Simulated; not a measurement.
# C4H6OS: single points with varied inputs

Aim: run C4H6OS under a spread of inputs, and see what each costs and gives.

Program: an electronic-structure code, Gaussian basis. Level of theory: the settings change from run to run. These are calculated values, not measurements.

### 1 The molecule

An earlier PBE0-D4 in a triple-zeta def2 set relaxation fixed the geometry.

SMILES `O=C1CCSC1`, 12 atoms, charge 0, spin multiplicity 1.

Atoms are counted from 1 here; the program's logs count them from 0.

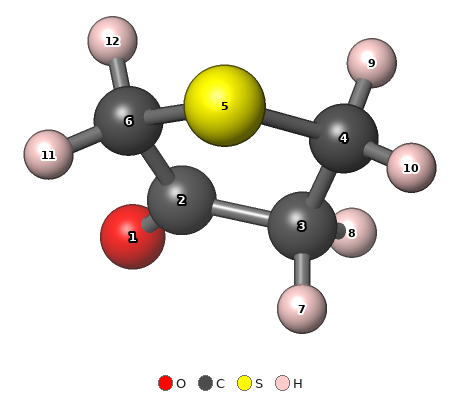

The geometry (oxygen red, carbon dark grey, sulfur yellow, hydrogen pink); atoms are numbered from 1 in the order of the file.

### 2 B2PLYP/def2-TZVP

Options: charge +1, multiplicity 2, density fitting with def2-universal-jkfit, finite nuclei, a point charge of 1.00 e beside it.

Input file in.yaml:

```yaml
crystal:
  periodic: [false, false, false]
  atoms:
    - {symbol: O, position_ang: [0.476123, -0.542325, 2.190423]}
    - {symbol: C, position_ang: [0.280240, -0.157321, 1.071728]}
    - {symbol: C, position_ang: [0.296741, -1.033973, -0.164035]}
    - {symbol: C, position_ang: [-0.411382, -0.295915, -1.281561]}
    - {symbol: S, position_ang: [0.016945, 1.456711, -1.058393]}
    - {symbol: C, position_ang: [-0.019306, 1.298219, 0.735131]}
    - {symbol: H, position_ang: [1.351189, -1.187085, -0.419769]}
    - {symbol: H, position_ang: [-0.133226, -2.009199, 0.070787]}
    - {symbol: H, position_ang: [-1.494897, -0.424911, -1.223328]}
    - {symbol: H, position_ang: [-0.082201, -0.600466, -2.274210]}
    - {symbol: H, position_ang: [0.720953, 1.946270, 1.204303]}
    - {symbol: H, position_ang: [-1.001170, 1.549994, 1.148924]}
basis:
  gaussian: {orbitals: def2-TZVP, fitting: {mean_field: def2-universal-jkfit}, nuclear_model: gaussian, point_charges: [{charge: 1.00, position_ang: [4.873, 0.274, 0.837]}]}
total_charge: 1
magnetization: {spin_polarized: true, initial_magnetization: 1}
hamiltonian: {xc: {name: B2PLYP}}
output: {forces: true}
```

The run is started by

```sh
> dft run in.yaml --threads 4 --pin off --events-out ev --progress --plain --max-ram 10444MiB
```

Standard output (excerpt; [...] marks lines left out):

```text
Functional definition: B2PLYP
  name "B2PLYP"
  cite "Grimme, J. Chem. Phys. 124, 034108 (2006) doi:10.1063/1.2148954"
  cite "Becke, Phys. Rev. A 38, 3098 (1988) doi:10.1103/PhysRevA.38.3098"
  cite "Lee, Yang & Parr, Phys. Rev. B 37, 785 (1988) doi:10.1103/PhysRevB.37.785"
[...]
613 factors; integrals over basis functions are off by at most 8.8e-1 eV
[...]
mean field -17101.54477429 eV, -628.4701786118 hartree, gradient 7.5e-6 eV, S^2 0.758706; 2 other end points of the search recorded, 0 dependent functions left out
10 core orbitals not correlated: weight in the atoms' cores, before any rotation towards them, 1.000 or more for the frozen orbitals, at most 0.000 for the correlated occupied ones
reference -17101.54493805 eV, -628.4701846300 hartree; 17, 16 occupied and 201, 202 virtual orbitals, 613 factors
second order -33.53277916 eV of doubles, -0.00000000 eV of singles
[...]
Total energy: -17110.59878843 eV, -628.8029074943 hartree
Atom 0 at     0.476123    -0.542325     2.190423 Å, force     0.132460     0.453041    -0.280362 eV/Å
Atom 1 at     0.280240    -0.157321     1.071728 Å, force    -0.140049    -1.155824     0.328941 eV/Å
Atom 2 at     0.296741    -1.033973    -0.164035 Å, force     0.235524    -0.150724     0.399525 eV/Å
Atom 3 at    -0.411382    -0.295915    -1.281561 Å, force     0.178742    -0.288100    -0.579295 eV/Å
Atom 4 at     0.016945     1.456711    -1.058393 Å, force    -0.499887    -0.186440     0.572229 eV/Å
Atom 5 at    -0.019306     1.298219     0.735131 Å, force     0.358861     0.548073    -0.075440 eV/Å
Atom 6 at     1.351189    -1.187085    -0.419769 Å, force    -0.062787    -0.141675    -0.054267 eV/Å
Atom 7 at    -0.133226    -2.009199     0.070787 Å, force    -0.030332     0.057702    -0.159955 eV/Å
Atom 8 at    -1.494897    -0.424911    -1.223328 Å, force    -0.142693     0.288124     0.015881 eV/Å
Atom 9 at    -0.082201    -0.600466    -2.274210 Å, force    -0.121602     0.150869    -0.074305 eV/Å
Atom 10 at     0.720953     1.946270     1.204303 Å, force    -0.163454     0.341097    -0.094067 eV/Å
Atom 11 at    -1.001170     1.549994     1.148924 Å, force    -0.176996     0.132379    -0.154478 eV/Å
Dipole moment:    -0.482035     0.353023    -0.887599 e Å
```

It took 34 s on 4 threads of Intel Xeon at 2.70GHz, shared host; peak memory 0.98 GiB.

Largest force 1.210 eV/Å, ⟨S²⟩ 0.759.

### 3 r2SCAN0/def2-SVP

This run has high accuracy.

in.yaml: that of step 2 with these lines changed.

```diff
@@ -16,6 +16,5 @@
 basis:
-  gaussian: {orbitals: def2-TZVP, fitting: {mean_field: def2-universal-jkfit}, nuclear_model: gaussian, point_charges: [{charge: 1.00, position_ang: [4.873, 0.274, 0.837]}]}
-total_charge: 1
-magnetization: {spin_polarized: true, initial_magnetization: 1}
-hamiltonian: {xc: {name: B2PLYP}}
+  gaussian: {orbitals: def2-SVP}
+hamiltonian: {xc: {name: r2SCAN0}}
+accuracy: high
 output: {forces: true}
```

Same command.

Standard output (excerpt; [...] marks lines left out):

```text
Functional definition: r2SCAN0
  name "r2SCAN0"
  cite "Bursch, Neugebauer, Ehlert & Grimme, J. Chem. Phys. 156, 134105 (2022) doi:10.1063/5.0086040"
  cite "Furness, Kaplan, Ning, Perdew & Sun, J. Phys. Chem. Lett. 11, 8208 (2020) doi:10.1021/acs.jpclett.0c02405"
  cite "Furness, Kaplan, Ning, Perdew & Sun, J. Phys. Chem. Lett. 11, 9248 (2020) doi:10.1021/acs.jpclett.0c03077"
  parent r2scan
[...]
2863 factors; integrals over basis functions are off by at most 3.9e-9 eV
[...]
mean field -17114.92023365 eV, -628.9617176771 hartree, gradient 2.1e-8 eV, S^2 0.000000; 0 other end points of the search recorded, 0 dependent functions left out
[...]
reference -17114.92023420 eV, -628.9617176973 hartree; 27, 27 occupied and 91, 91 virtual orbitals, 2863 factors
Total energy: -17114.92023420 eV, -628.9617176973 hartree
[...]
Atom 2 at     0.296741    -1.033973    -0.164035 Å, force    -0.089747     0.121529    -0.038795 eV/Å
Atom 3 at    -0.411382    -0.295915    -1.281561 Å, force     0.090018    -0.040193     0.143959 eV/Å
Atom 4 at     0.016945     1.456711    -1.058393 Å, force     0.058062     0.212357    -0.175027 eV/Å
Atom 5 at    -0.019306     1.298219     0.735131 Å, force     0.014451    -0.154718    -0.086273 eV/Å
Atom 6 at     1.351189    -1.187085    -0.419769 Å, force     0.135799    -0.022106    -0.016584 eV/Å
Atom 7 at    -0.133226    -2.009199     0.070787 Å, force    -0.035597    -0.141327     0.051468 eV/Å
Atom 8 at    -1.494897    -0.424911    -1.223328 Å, force    -0.168916    -0.038427    -0.003479 eV/Å
Atom 9 at    -0.082201    -0.600466    -2.274210 Å, force     0.027918    -0.048967    -0.154103 eV/Å
Atom 10 at     0.720953     1.946270     1.204303 Å, force     0.102983     0.102974     0.099614 eV/Å
Atom 11 at    -1.001170     1.549994     1.148924 Å, force    -0.131664     0.043237     0.103926 eV/Å
Dipole moment:    -0.139296    -0.126734    -0.319938 e Å
```

Run time: 12 s. Hardware: 4 threads of Intel Xeon at 2.70GHz, shared host; peak memory 0.65 GiB.

Largest force 0.351 eV/Å, dipole 1.78 D.

### 4 HF/def2-TZVP

This run has unrestricted orbitals, coordinates scaled by 0.96, a grid of angular degree 23.

Input file in.yaml:

```yaml
crystal:
  periodic: [false, false, false]
  atoms:
    - {symbol: O, position_ang: [0.457078, -0.520632, 2.102807]}
    - {symbol: C, position_ang: [0.269030, -0.151028, 1.028859]}
    - {symbol: C, position_ang: [0.284871, -0.992614, -0.157473]}
    - {symbol: C, position_ang: [-0.394926, -0.284079, -1.230299]}
    - {symbol: S, position_ang: [0.016267, 1.398443, -1.016057]}
    - {symbol: C, position_ang: [-0.018533, 1.246290, 0.705726]}
    - {symbol: H, position_ang: [1.297142, -1.139602, -0.402979]}
    - {symbol: H, position_ang: [-0.127897, -1.928831, 0.067956]}
    - {symbol: H, position_ang: [-1.435101, -0.407914, -1.174395]}
    - {symbol: H, position_ang: [-0.078913, -0.576447, -2.183241]}
    - {symbol: H, position_ang: [0.692115, 1.868420, 1.156131]}
    - {symbol: H, position_ang: [-0.961124, 1.487995, 1.102967]}
basis:
  gaussian: {orbitals: def2-TZVP, final_grid: {core_spheres: 8, valence_spheres: 7, degree: 23}}
magnetization: {spin_polarized: true, initial_magnetization: 0}
hamiltonian: {xc: {name: HF}}
```

Same command.

Standard output:

```text
Functional definition: HF
  name "HF"
  cite "Fock, Z. Phys. 61, 126 (1930) doi:10.1007/BF01340294"
  parent pbe
  exchange = exact_x
  correlation = 0
1700 factors; their error is unknown
mean field evaluation 1: about -17068.9606 eV, gradient 3.0e1 eV
mean field evaluation 2: about -17072.3107 eV, gradient 1.6e1 eV
mean field evaluation 4: about -17073.2198 eV, gradient 1.4e0 eV
mean field evaluation 8: about -17073.2332 eV, gradient 5.2e-2 eV
mean field -17073.41441045 eV, -627.4364068080 hartree, gradient 2.5e-5 eV, S^2 0.000000; 0 other end points of the search recorded, 0 dependent functions left out
reference -17073.41441045 eV, -627.4364068080 hartree; 27, 27 occupied and 201, 201 virtual orbitals, 1700 factors
Total energy: -17073.41441045 eV, -627.4364068080 hartree
```

Run time: 6.5 s. Hardware: 4 threads of Intel Xeon at 2.70GHz, shared host; peak memory 0.8 GiB.

⟨S²⟩ 0.000.

### 5 r2SCAN0/def2-mTZVP

Options: a grid of angular degree 23, D3(BJ) with three-body dispersion, high accuracy.

Input file in.yaml:

```yaml
crystal:
  periodic: [false, false, false]
  atoms:
    - {symbol: O, position_ang: [0.476123, -0.542325, 2.190423]}
    - {symbol: C, position_ang: [0.280240, -0.157321, 1.071728]}
    - {symbol: C, position_ang: [0.296741, -1.033973, -0.164035]}
    - {symbol: C, position_ang: [-0.411382, -0.295915, -1.281561]}
    - {symbol: S, position_ang: [0.016945, 1.456711, -1.058393]}
    - {symbol: C, position_ang: [-0.019306, 1.298219, 0.735131]}
    - {symbol: H, position_ang: [1.351189, -1.187085, -0.419769]}
    - {symbol: H, position_ang: [-0.133226, -2.009199, 0.070787]}
    - {symbol: H, position_ang: [-1.494897, -0.424911, -1.223328]}
    - {symbol: H, position_ang: [-0.082201, -0.600466, -2.274210]}
    - {symbol: H, position_ang: [0.720953, 1.946270, 1.204303]}
    - {symbol: H, position_ang: [-1.001170, 1.549994, 1.148924]}
basis:
  gaussian: {orbitals: def2-mTZVP, final_grid: {core_spheres: 8, valence_spheres: 7, degree: 23}}
hamiltonian: {xc: {name: r2SCAN0}, dispersion: d3bjatm}
accuracy: high
```

Same command.

Standard output (excerpt; [...] marks lines left out):

```text
Functional definition: r2SCAN0
  name "r2SCAN0"
  cite "Bursch, Neugebauer, Ehlert & Grimme, J. Chem. Phys. 156, 134105 (2022) doi:10.1063/5.0086040"
  cite "Furness, Kaplan, Ning, Perdew & Sun, J. Phys. Chem. Lett. 11, 8208 (2020) doi:10.1021/acs.jpclett.0c02405"
  cite "Furness, Kaplan, Ning, Perdew & Sun, J. Phys. Chem. Lett. 11, 9248 (2020) doi:10.1021/acs.jpclett.0c03077"
  parent r2scan
[...]
2962 factors; integrals over basis functions are off by at most 4.2e-9 eV
[...]
mean field -17125.07461212 eV, -629.3348842031 hartree, gradient 8.5e-8 eV, S^2 0.000000; 0 other end points of the search recorded, 0 dependent functions left out
reference -17125.07461281 eV, -629.3348842284 hartree; 27, 27 occupied and 113, 113 virtual orbitals, 2962 factors
Total energy: -17125.17242015 eV, -629.3384785818 hartree
```

It took 7 s on 4 threads of Intel Xeon at 2.70GHz, shared host; peak memory 0.64 GiB.

### 6 r2SCAN/def2-TZVP

This run has density fitting with cc-pVTZ-jkfit, rVV10 dispersion.

in.yaml: that of step 5 with these lines changed.

```diff
@@ -16,4 +16,3 @@
 basis:
-  gaussian: {orbitals: def2-mTZVP, final_grid: {core_spheres: 8, valence_spheres: 7, degree: 23}}
-hamiltonian: {xc: {name: r2SCAN0}, dispersion: d3bjatm}
-accuracy: high
+  gaussian: {orbitals: def2-TZVP, fitting: {mean_field: cc-pVTZ-jkfit}}
+hamiltonian: {xc: {name: r2SCAN}, dispersion: rvv10}
```

Launched as before.

Standard output (excerpt; [...] marks lines left out):

```text
Functional definition: r2SCAN+rVV10
  name "r2SCAN+rVV10"
  cite "Furness, Kaplan, Ning, Perdew & Sun, J. Phys. Chem. Lett. 11, 8208 (2020) doi:10.1021/acs.jpclett.0c02405"
  cite "Furness, Kaplan, Ning, Perdew & Sun, J. Phys. Chem. Lett. 11, 9248 (2020) doi:10.1021/acs.jpclett.0c03077"
  cite "Vydrov & Van Voorhis, J. Chem. Phys. 133, 244103 (2010) doi:10.1063/1.3521275"
  cite "Sabatini, Gorni & de Gironcoli, Phys. Rev. B 87, 041108(R) (2013) doi:10.1103/PhysRevB.87.041108"
  cite "Ning et al., Phys. Rev. B 106, 075422 (2022) doi:10.1103/PhysRevB.106.075422"
  parent "r2scan"
[...]
696 factors; integrals over basis functions are off by at most 7.0e-1 eV
[...]
mean field -17124.48032610 eV, -629.3130445943 hartree, gradient 2.9e-5 eV, S^2 0.000000; 0 other end points of the search recorded, 0 dependent functions left out
reference -17124.48033685 eV, -629.3130449894 hartree; 27, 27 occupied and 201, 201 virtual orbitals, 696 factors
Total energy: -17124.48033685 eV, -629.3130449894 hartree
```

Run time: 6 s. Hardware: 4 threads of Intel Xeon at 2.70GHz, shared host; peak memory 0.38 GiB.

[end of part 1 of 2]
